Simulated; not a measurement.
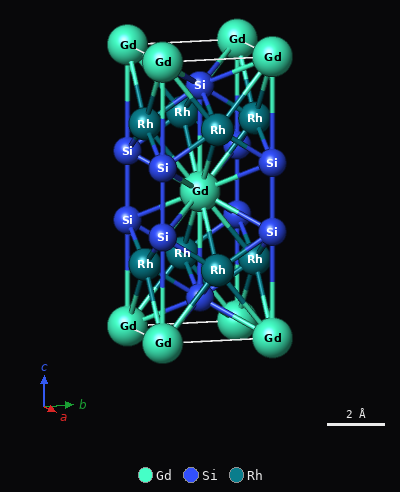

Figure 1. The structure as given in the input (ball-and-stick view of the cell of the calculation, seen slightly off an axis).

Geometry relaxation, with input and output: GdRh2Si2 (part 1 of 2)

System: GdRh2Si2 (10 atoms in the cell).
Method: DFT PBE, scalar-relativistic, plane waves, PAW, spin-polarised.

The structure derives from a Materials Project entry. Figures and captions count atoms from 1; the log counts them from 0 in places.

Input:
```yaml
crystal:
  lattice:
    - [4.0704016271, 0.0, 0.0]
    - [0.0, 4.0704016271, 0.0]
    - [0.0, 0.0, 10.0631089405]
  atoms:
    - { symbol: Gd, position: [0.0, 0.0, 0.0], spin: 7.72 }
    - { symbol: Si, position: [0.0, 0.0, 0.6227322768] }
    - { symbol: Si, position: [0.0, 0.0, 0.3772677232] }
    - { symbol: Rh, position: [0.0, 0.5, 0.25] }
    - { symbol: Rh, position: [0.5, 0.0, 0.25] }
    - { symbol: Gd, position: [0.5, 0.5, 0.5], spin: -7.72 }
    - { symbol: Si, position: [0.5, 0.5, 1.1227322768] }
    - { symbol: Si, position: [0.5, 0.5, 0.8772677232] }
    - { symbol: Rh, position: [0.5, 1.0, 0.75] }
    - { symbol: Rh, position: [1.0, 0.5, 0.75] }
basis:
  ecutwfc: 420
  ecutrho_ratio: 4
kpoints:
  mp_grid: { grid: [10, 10, 4] }
hamiltonian:
  xc: pbe
scf:
  occupations: { method: gaussian, width: 0.05 }
  lower_state_search: "off"
output:
  forces: true
  stress: true
  eigenvalues: true
  populations: true
magnetization:
  spin_polarized: true
relax:
  f_tol: 0.01
  max_steps: 30
  cell: { stress_tol: 0.05 }
checkpoint:
  read: start.run
  write: ck
  compress: false
  write_wavefunctions: false
  write_every: 100000
```

Run as:
```bash
dft run input.yaml --threads 4 --pin off --max-ram 10240MiB --backend cpu --events-out ev --progress --plain --runs-dir out
```

What the program printed:
```
Warning: checkpoint.read: spin seed differs: saved fac215c9c683…, current 09d7c50e5005…; the loaded state replaces the seed-built initial guess (but the starting_ns of a DFT+U solve that opens without the state's occupation matrices), so the run may converge into the producing seed's basin, or, where the symmetry group that follows from this deck's starting moments and starting_ns does not hold the saved magnetisation, lose that magnetisation at its first build. Where atoms have moved since the state was saved, this difference can also decide whether moments are moved with them. A self-consistent run of this deck without the state starts from its starting moments and, under a DFT+U term, its starting_ns
Gd: projections on atomic orbitals take those of the free atom [Kr 4d10] 4f7 5s2 5p6 5d1 6s2, of charge +0.00 (hamiltonian.pseudopotentials.projection_atoms); the dataset's partial waves leave at most 2.5e-4 of an orbital's norm unspanned inside its sphere
Engine: dft, aarch64-unknown-linux-gnu
Pseudopotentials: kind: paw
Pseudopotential: Gd, paw, valence charge 18, recommended cutoff 420 eV (normal), Gd.paw
Pseudopotential: Si, paw, valence charge 4, recommended cutoff 420 eV (normal), Si.paw
Pseudopotential: Rh, paw, valence charge 17, recommended cutoff 420 eV (normal), Rh.paw
Functional definition: PBE
  parameter kappa = 0.804
  parameter beta = 0.06672455060314922
  exchange = pbe_x(kappa = kappa, mu = beta*pi^2/3)
  correlation = pbe_c(beta = beta)
Crystal: 10 atoms, lattice volume = 166.727 Å³
Basis set: ecut = 420 eV, 3273 PW (Γ), exchange–correlation on 60×60×144 points (8 copies of the dense FFT grid, shifted against one another)
Bands: 82, of which v1, the nominal top of the filled ones, is band 60 counted from 1 (59 counted from 0)
Symmetry: 16 space group operations
Space group: P4/mmm (ITA 123), of the structure as read, at distance tolerance 5.5e-5 Å
Magnetic group: BNS 123.350 (UNI 1010), of the structure as read, at distance tolerance 5.5e-5 Å
k-points: 63 of 400
Non-local potential: Gd, projectors of the file, l = 0: 3, l = 1: 2, l = 2: 2, l = 3: 3
Non-local potential: Si, projectors of the file, l = 0: 2, l = 1: 2, l = 2: 2
Non-local potential: Rh, projectors of the file, l = 0: 3, l = 1: 2, l = 2: 2, l = 3: 1
PAW form: soft (Blöchl's): semilocal exchange-correlation on the pseudo side does not see the compensation charge
PAW one-centre angular grid: Gd, 590 points (default); XC on 64 Gauss nodes
PAW one-centre angular grid: Si, 110 points (default); XC on 64 Gauss nodes
PAW one-centre angular grid: Rh, 590 points (default); XC on 64 Gauss nodes
Initial density: read from a saved state, or passed on in memory by an earlier SCF of this step, an earlier step, the calling program or the single point that the run made first
Stability of the state it starts from, as read at its close in the collinear treatment: not read negative (Ritz values of 1 − χ₀K, real part plus size of imaginary part, from 0.85 to 0.95, by its mixing steps under the symmetry group of the SCF that read it); its run was given moments
Starting moments: Σ|m| = 15.44 μB on 2 of 10 sites; this step starts from the density that it was given
Initial wavefunctions: pseudopotential atomic-orbital guess
Functional: x = pbe(κ = 0.804, μ = 0.2195149727645171), c = pbe(β = 0.06672455060314922)
the translation (0.5, 0.5, 0.5) carries every atom to within crystal.symmetry.tolerance of an atom of its element with the starting moment reversed, but both spin channels are solved: the run starts from a saved state that isn't shown to keep it, or this solve from the single point that its walk made first
iter 1 solved again at ethr=2.18e-7 eV; its pass at ethr=3.10e-3 eV (dr2=2.62e-4 eV) is discarded
SCF iter   1: F=—  HF=-46830.380657 eV  |F-HF|=—  |Δ(HF+E_count)|=         —  Δρ=4.33e-4 (↑4.33e-4 ↓4.33e-4)  dr2=5.20e-4  dr2_m=4.33e-5  M=-0.000 μB ∫|m|=14.718 μB  β_m=0.30  ethr=2.18e-7  ⟨swp⟩=3.2  Hψ=69340  notcnv=0  defer=1
eigensolver tolerance schedule calibrated: the retry pair's looser diagonalisation under-reported the residual by θ = 0.50 (0.12/decade); ethr = c·dr2/N_el runs at the constant in force after the calibration composes with the one it found (an armed cap, an earlier calibration), c = 7.0e-2
preconditioner: auto → Kerker (q_TF=auto, 2.583 Å⁻¹)  [metal: Δε(μ)=0.013 eV  Ē_g=8.906 eV  σ=0.050 eV  W_gap=0.14  n_scr=56 (ndim 8)  ℏωp=26.4 eV  f_vac=0.000  D(μ)=2.19/eV (n_scr^D=4)]
spin=Collinear: Kerker preconditioning applied to the charge; magnetization (m = ρ↑ − ρ↓) channel mixes plain (no charge-response kernel on spin).
SCF iter   2: F=—  HF=-46830.380601 eV  |F-HF|=—  |Δ(HF+E_count)|=   5.60e-5  Δρ=2.69e-4 (↑2.69e-4 ↓2.69e-4)  dr2=2.07e-4  dr2_m=1.88e-5  M=-0.000 μB ∫|m|=14.718 μB  β_m=0.45  ethr=2.18e-7  ⟨swp⟩=2.7  Hψ=14444  notcnv=0  defer=1
SCF iter   3: F=—  HF=-46830.380575 eV  |F-HF|=—  |Δ(HF+E_count)|=   2.60e-5  Δρ=1.38e-4 (↑1.38e-4 ↓1.38e-4)  dr2=8.08e-5  dr2_m=5.44e-6  M=-0.000 μB ∫|m|=14.717 μB  β_m=0.62  ethr=1.21e-7  ⟨swp⟩=1.0  Hψ=10368  notcnv=0  defer=1
SCF iter   4: F=—  HF=-46830.380556 eV  |F-HF|=—  |Δ(HF+E_count)|=   1.84e-5  Δρ=4.06e-5 (↑4.06e-5 ↓4.06e-5)  dr2=1.91e-5  dr2_m=1.61e-7  M=-0.000 μB ∫|m|=14.716 μB  β_m=0.53  ethr=4.71e-8  ⟨swp⟩=2.0  Hψ=15650  notcnv=0  defer=1
SCF iter   5: F=—  HF=-46830.380551 eV  |F-HF|=—  |Δ(HF+E_count)|=   5.35e-6  Δρ=2.08e-5 (↑2.08e-5 ↓2.08e-5)  dr2=3.23e-6  dr2_m=6.95e-8  M=-0.000 μB ∫|m|=14.715 μB  β_m=0.76  ethr=1.11e-8  ⟨swp⟩=2.0  Hψ=15274  notcnv=0  defer=1
SCF iter   6: F=-46830.380550 eV  HF=-46830.380550 eV  |F-HF|=2.22e-8  |Δ(HF+E_count)|=   6.51e-7  Δρ=3.30e-6 (↑3.30e-6 ↓3.29e-6)  dr2=7.19e-8  dr2_m=1.40e-9  M=-0.000 μB ∫|m|=14.715 μB  ethr=5.83e-11  ⟨swp⟩=4.2  Hψ=43238  notcnv=0
SCF 1 converged in 6 iterations: F = -46830.380550 eV  dr2 = 7.19e-8
  greatest PAW one-centre occupation: 1.000 electrons in one spin orbital (limit 2), on the Rh atom at site 9 (counted from 0), in its partial waves of l = 0
relax step   1: F+E_penalty+E_count = -46830.38055030 eV  Δ(F+E_penalty+E_count) = +0.000e0 eV  max|allowed force component| = 3.507e-2 eV/Å  Δτ_max = 0.0000 Å  P = -0.066 GPa  Ω = 166.727 Å³  (6 SCF iters, dr2 threshold 1.00e-7 eV, accepted)
Crystal: 10 atoms, lattice volume = 166.734 Å³
Initial density: handed on by an earlier stage of this run
Initial wavefunctions: those handed on with the density
the translation (0.5, 0.5, 0.5) carries every atom to within crystal.symmetry.tolerance of an atom of its element with the starting moment reversed, but both spin channels are solved: the run starts from a saved state that isn't shown to keep it, or this solve from the single point that its walk made first
iter 1 solved again at ethr=4.50e-8 eV; its pass at ethr=3.10e-3 eV (dr2=5.40e-5 eV) is discarded
SCF iter   1: F=—  HF=-46830.380659 eV  |F-HF|=—  |Δ(HF+E_count)|=         —  Δρ=2.11e-4 (↑2.11e-4 ↓2.11e-4)  dr2=3.89e-5  dr2_m=5.40e-5  M=-0.000 μB ∫|m|=14.712 μB  β_m=0.30  ethr=4.50e-8  ⟨swp⟩=3.0  Hψ=41276  notcnv=0
preconditioner: auto → Kerker (q_TF=auto, 2.583 Å⁻¹)  [metal: Δε(μ)=0.020 eV  Ē_g=8.908 eV  σ=0.050 eV  W_gap=0.22  n_scr=56 (ndim 8)  ℏωp=26.4 eV  f_vac=0.000  D(μ)=2.11/eV (n_scr^D=4)]
spin=Collinear: Kerker preconditioning applied to the charge; magnetization (m = ρ↑ − ρ↓) channel mixes plain (no charge-response kernel on spin).
SCF iter   2: F=—  HF=-46830.380670 eV  |F-HF|=—  |Δ(HF+E_count)|=   1.08e-5  Δρ=1.51e-4 (↑1.51e-4 ↓1.51e-4)  dr2=1.46e-5  dr2_m=2.86e-5  M=-0.000 μB ∫|m|=14.712 μB  β_m=0.63  ethr=3.24e-8  ⟨swp⟩=2.0  Hψ=10470  notcnv=0
SCF iter   3: F=—  HF=-46830.380685 eV  |F-HF|=—  |Δ(HF+E_count)|=   1.51e-5  Δρ=2.88e-5 (↑2.88e-5 ↓2.88e-5)  dr2=4.05e-6  dr2_m=4.73e-7  M=-0.000 μB ∫|m|=14.712 μB  β_m=0.57  ethr=1.22e-8  ⟨swp⟩=2.0  Hψ=15874  notcnv=0
SCF iter   4: F=—  HF=-46830.380685 eV  |F-HF|=—  |Δ(HF+E_count)|=   6.31e-7  Δρ=8.43e-6 (↑8.37e-6 ↓8.43e-6)  dr2=6.42e-7  dr2_m=1.48e-8  M=0.000 μB ∫|m|=14.712 μB  β_m=0.53  ethr=3.38e-9  ⟨swp⟩=2.0  Hψ=15418  notcnv=0
SCF iter   5: F=—  HF=-46830.380684 eV  |F-HF|=—  |Δ(HF+E_count)|=   6.82e-8  Δρ=4.70e-6 (↑4.70e-6 ↓4.70e-6)  dr2=1.46e-7  dr2_m=4.09e-9  M=-0.000 μB ∫|m|=14.712 μB  β_m=0.77  ethr=5.35e-10  ⟨swp⟩=2.0  Hψ=11727  notcnv=0
SCF iter   6: F=-46830.380684 eV  HF=-46830.380684 eV  |F-HF|=1.54e-8  |Δ(HF+E_count)|=   7.92e-9  Δρ=1.26e-6 (↑1.26e-6 ↓1.26e-6)  dr2=1.89e-8  dr2_m=9.18e-11  M=-0.000 μB ∫|m|=14.712 μB  ethr=6.41e-11  ⟨swp⟩=6.5  Hψ=41147  notcnv=0
SCF 2 converged in 6 iterations: F = -46830.380684 eV  dr2 = 1.89e-8
relax step   2: F+E_penalty+E_count = -46830.38068444 eV  Δ(F+E_penalty+E_count) = -1.341e-4 eV  max|allowed force component| = 7.444e-4 eV/Å  Δτ_max = 0.0020 Å  P = -0.029 GPa  Ω = 166.734 Å³  energy of the carried Pulay correction = -2.996e-6 eV  (6 SCF iters, dr2 threshold 7.69e-8 eV, accepted)
Crystal: 10 atoms, lattice volume = 166.689 Å³
the translation (0.5, 0.5, 0.5) carries every atom to within crystal.symmetry.tolerance of an atom of its element with the starting moment reversed, but both spin channels are solved: the run starts from a saved state that isn't shown to keep it, or this solve from the single point that its walk made first
iter 1 solved again at ethr=1.81e-8 eV; its pass at ethr=3.10e-3 eV (dr2=2.17e-5 eV) is discarded
SCF iter   1: F=—  HF=-46830.380751 eV  |F-HF|=—  |Δ(HF+E_count)|=         —  Δρ=1.06e-4 (↑1.06e-4 ↓1.06e-4)  dr2=1.92e-5  dr2_m=1.31e-5  M=-0.000 μB ∫|m|=14.714 μB  β_m=0.30  ethr=1.81e-8  ⟨swp⟩=3.0  Hψ=37979  notcnv=0
preconditioner: auto → Kerker (q_TF=auto, 2.583 Å⁻¹)  [metal: Δε(μ)=0.021 eV  Ē_g=8.908 eV  σ=0.050 eV  W_gap=0.23  n_scr=56 (ndim 8)  ℏωp=26.4 eV  f_vac=0.000  D(μ)=2.14/eV (n_scr^D=4)]
spin=Collinear: Kerker preconditioning applied to the charge; magnetization (m = ρ↑ − ρ↓) channel mixes plain (no charge-response kernel on spin).
SCF iter   2: F=—  HF=-46830.380749 eV  |F-HF|=—  |Δ(HF+E_count)|=   2.09e-6  Δρ=7.34e-5 (↑7.34e-5 ↓7.34e-5)  dr2=3.52e-6  dr2_m=7.04e-6  M=0.000 μB ∫|m|=14.714 μB  β_m=0.51  ethr=1.60e-8  ⟨swp⟩=1.2  Hψ=10944  notcnv=0
SCF iter   3: F=—  HF=-46830.380752 eV  |F-HF|=—  |Δ(HF+E_count)|=   3.68e-6  Δρ=2.38e-5 (↑2.38e-5 ↓2.38e-5)  dr2=6.88e-7  dr2_m=6.97e-7  M=-0.000 μB ∫|m|=14.714 μB  β_m=0.58  ethr=2.94e-9  ⟨swp⟩=2.0  Hψ=13148  notcnv=0
SCF iter   4: F=—  HF=-46830.380753 eV  |F-HF|=—  |Δ(HF+E_count)|=   2.91e-7  Δρ=2.33e-6 (↑2.33e-6 ↓2.32e-6)  dr2=2.95e-8  dr2_m=1.21e-9  M=0.000 μB ∫|m|=14.714 μB  β_m=0.79  ethr=5.73e-10  ⟨swp⟩=2.0  Hψ=15796  notcnv=0
SCF iter   5: F=-46830.380753 eV  HF=-46830.380753 eV  |F-HF|=1.70e-8  |Δ(HF+E_count)|=   3.67e-9  Δρ=1.27e-6 (↑1.27e-6 ↓1.19e-6)  dr2=8.95e-9  dr2_m=1.84e-10  M=-0.000 μB ∫|m|=14.714 μB  ethr=1.30e-11  ⟨swp⟩=6.7  Hψ=44581  notcnv=0
SCF 3 converged in 5 iterations: F = -46830.380753 eV  dr2 = 8.95e-9
relax step   3: F+E_penalty+E_count = -46830.38075265 eV  Δ(F+E_penalty+E_count) = -6.821e-5 eV  max|allowed force component| = 8.003e-4 eV/Å  Δτ_max = 0.0002 Å  P = +0.015 GPa  Ω = 166.689 Å³  energy of the carried Pulay correction = +1.608e-5 eV  (5 SCF iters, dr2 threshold 1.56e-8 eV, accepted)
Initial wavefunctions: pseudopotential atomic-orbital guess (no wavefunctions were taken with the density)
the translation (0.5, 0.5, 0.5) carries every atom to within crystal.symmetry.tolerance of an atom of its element with the starting moment reversed, but both spin channels are solved: the run starts from a saved state that isn't shown to keep it, or this solve from the single point that its walk made first
iter 1 solved again at ethr=1.81e-7 eV; its pass at ethr=3.10e-3 eV (dr2=2.17e-4 eV) is discarded
SCF iter   1: F=—  HF=-46830.380747 eV  |F-HF|=—  |Δ(HF+E_count)|=         —  Δρ=1.63e-6 (↑1.63e-6 ↓1.58e-6)  dr2=1.25e-8  dr2_m=4.50e-10  M=-0.000 μB ∫|m|=14.714 μB  β_m=0.30  ethr=1.81e-7  ⟨swp⟩=3.2  Hψ=69247  notcnv=0
eigensolver tolerance schedule: the retry pair's looser diagonalisation over-reported the residual by 17384.72 of it (diagonalisation noise at an unbounded share of the residual, at the tolerance the schedule requests for it); recorded, not acted on — ethr = c·dr2/N_el stays at c = 1.0e-1
preconditioner: auto → Kerker (q_TF=auto, 2.583 Å⁻¹)  [metal: Δε(μ)=0.022 eV  Ē_g=8.908 eV  σ=0.050 eV  W_gap=0.24  n_scr=56 (ndim 8)  ℏωp=26.4 eV  f_vac=0.000  D(μ)=2.14/eV (n_scr^D=4)]
spin=Collinear: Kerker preconditioning applied to the charge; magnetization (m = ρ↑ − ρ↓) channel mixes plain (no charge-response kernel on spin).
SCF iter   2: F=—  HF=-46830.380745 eV  |F-HF|=—  |Δ(HF+E_count)|=   1.73e-6  Δρ=7.99e-7 (↑7.98e-7 ↓7.99e-7)  dr2=2.52e-9  dr2_m=2.10e-10  M=-0.000 μB ∫|m|=14.714 μB  β_m=0.31  ethr=1.04e-11  ⟨swp⟩=3.5  Hψ=24409  notcnv=0
SCF iter   3: F=—  HF=-46830.380745 eV  |F-HF|=—  |Δ(HF+E_count)|=   6.67e-9  Δρ=5.48e-7 (↑5.48e-7 ↓5.48e-7)  dr2=1.01e-9  dr2_m=1.08e-10  M=-0.000 μB ∫|m|=14.714 μB  β_m=0.54  ethr=2.10e-12  ⟨swp⟩=1.0  Hψ=10308  notcnv=0
SCF iter   4: F=—  HF=-46830.380745 eV  |F-HF|=—  |Δ(HF+E_count)|=   5.69e-9  Δρ=2.54e-7 (↑2.54e-7 ↓2.54e-7)  dr2=5.09e-10  dr2_m=1.48e-11  M=-0.000 μB ∫|m|=14.714 μB  β_m=0.60  ethr=1.00e-12  ⟨swp⟩=1.0  Hψ=10308  notcnv=0
SCF iter   5: F=-46830.380745 eV  HF=-46830.380745 eV  |F-HF|=0.00e0  |Δ(HF+E_count)|=  6.84e-10  Δρ=7.22e-8 (↑6.35e-8 ↓7.22e-8)  dr2=4.95e-11  dr2_m=7.75e-13  M=0.000 μB ∫|m|=14.714 μB  ethr=1.00e-12  ⟨swp⟩=4.2  Hψ=37177  notcnv=0
SCF 4 converged in 5 iterations: F = -46830.380745 eV  dr2 = 4.95e-11
relax step   4: F+E_penalty+E_count = -46830.38074486 eV  Δ(F+E_penalty+E_count) = +7.796e-6 eV  max|allowed force component| = 8.102e-4 eV/Å  Δτ_max = 0.0000 Å  P = +0.015 GPa  Ω = 166.689 Å³  stress off target by 1.51e-2 GPa  SCF on the basis re-selected at this cell (its energy is not comparable with the rows above)  (5 SCF iters)
```

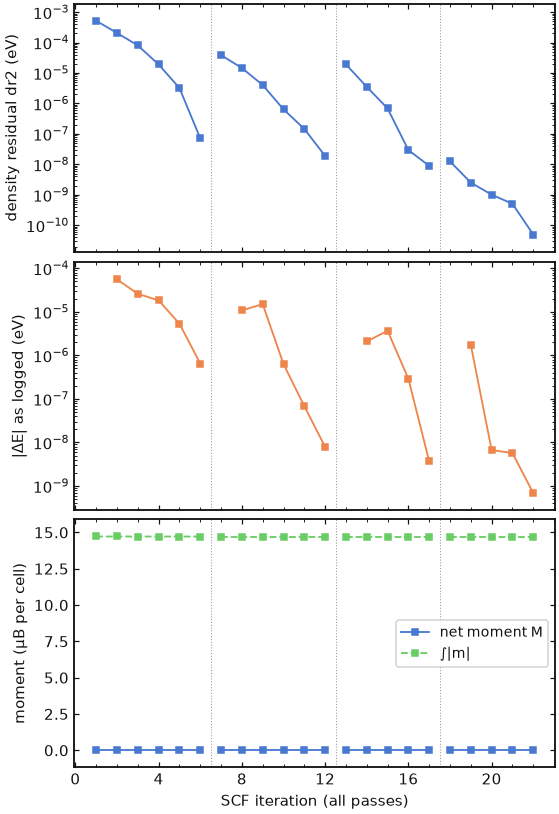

Figure 2. Convergence of the self-consistent field: density residual dr2, size of the energy change and magnetic moment against the SCF iteration. The dotted lines part the SCF passes of the relaxation: geometry steps, rejected trials and re-solves on a re-selected basis. The passes take 6, 6, 5 and 5 iterations. The net moment stays at 0.0 μB per cell.

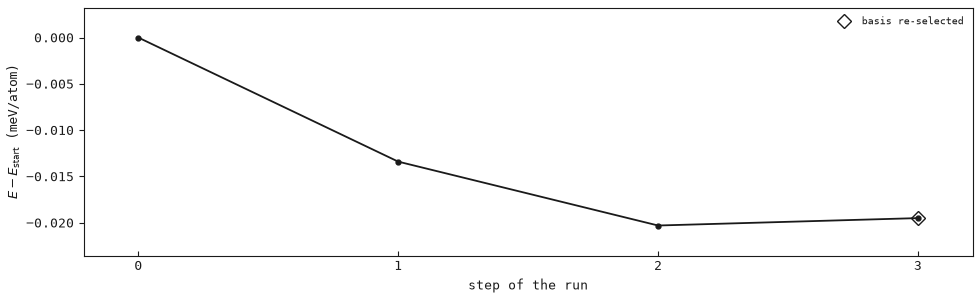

Figure 3. Progress of the relaxation, step by step (the first geometry is step 0 here and step 1 in the log). The atoms keep their places relative to the cell (all moves are under 0.005 Å). Among the contacts that change: Gd1–Si2 3.796 → 3.792 Å. The space group stays I4/mmm (No. 139). The energy falls by next to nothing (0.0 meV per atom) in 2 geometry steps. The largest force component goes from 0.035 to 0.00081 eV/Å. Pressure: −0.07 GPa at the start and 0.01 GPa at the end. A last SCF at the same geometry on a re-selected plane-wave basis shifts the energy by +0.0 meV per atom. (Atoms are counted from 1 in the order of the input.)

Cost: a run of the PBE cell relaxation behind this (10 atoms in its input) took 97 s on 4 threads of Arm Neoverse V2, with a peak memory of 1.5 GiB. The host was shared with other jobs. The program was a development build.
